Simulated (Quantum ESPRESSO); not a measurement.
# Pb(111) seen layer by layer

A film of Pb (space group Fm3̄m) with (111) faces, 6 atomic planes thick (a = 3.500 Å in the plane). Left: states weighed by their share in the top layers of the slab and the vacuum above. Right: by their share in a slice in the middle. Calculated in Quantum ESPRESSO with the PBEsol functional (a plane-wave cutoff of 544 eV and 12 × 12 × 1 k-points). Zero is the Fermi level.

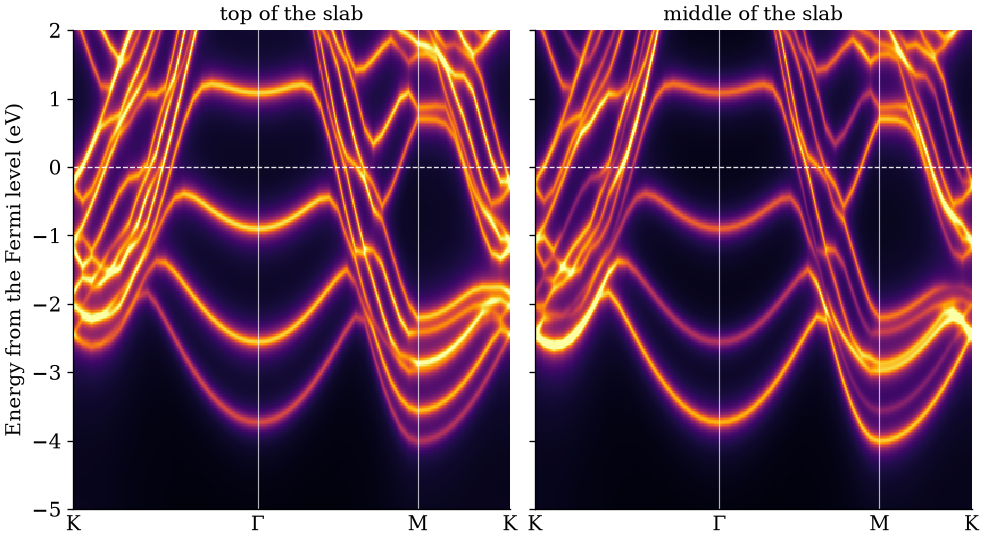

Some levels at the labelled points lean to the surface, such as the one at −1.83 eV at K with 57 % in the outer regions and 6 % in the middle one.

```
point  energy (eV)  weight in the two outer regions (%)  weight in the middle region (%)
    K        −1.83                                   57                                6
    Γ        −2.56                                   48                                8
```

In a film of 6 planes a surface state's tails reach the middle, and a standing wave with a node there has little weight in it, so the two are hard to tell apart. For comparison, half of all levels shown have more than 37 % of their weight in the outer regions and more than 15 % in the middle one.

For this picture levels are drawn 140 meV wide (full width at half height), and joined by number between the computed points, so a crossing can look like a narrow gap; bright means much weight. Each panel has its own colour scale. Spin–orbit coupling is left out. It splits the 6p states of Pb by over 1 eV, so the real states there look different.

Wall times in the study that this comes from, which may hold more runs than are used here (Quantum ESPRESSO's pw.x, PBEsol, Pb, 6 atoms, cutoff 544.2 eV), all on 4 MPI ranks of Intel Xeon Platinum 8488C (Sapphire Rapids), shared host:

| run | k-mesh | wall time |
| --- | --- | --- |
| SCF | 12×12×1 | 61 s |
| bands at fixed density | – | 3.7 min |

Each time is that of one step. Some steps read the files of earlier runs, which need not all be listed here.

[This study's Quantum ESPRESSO runs used version 7.5.]
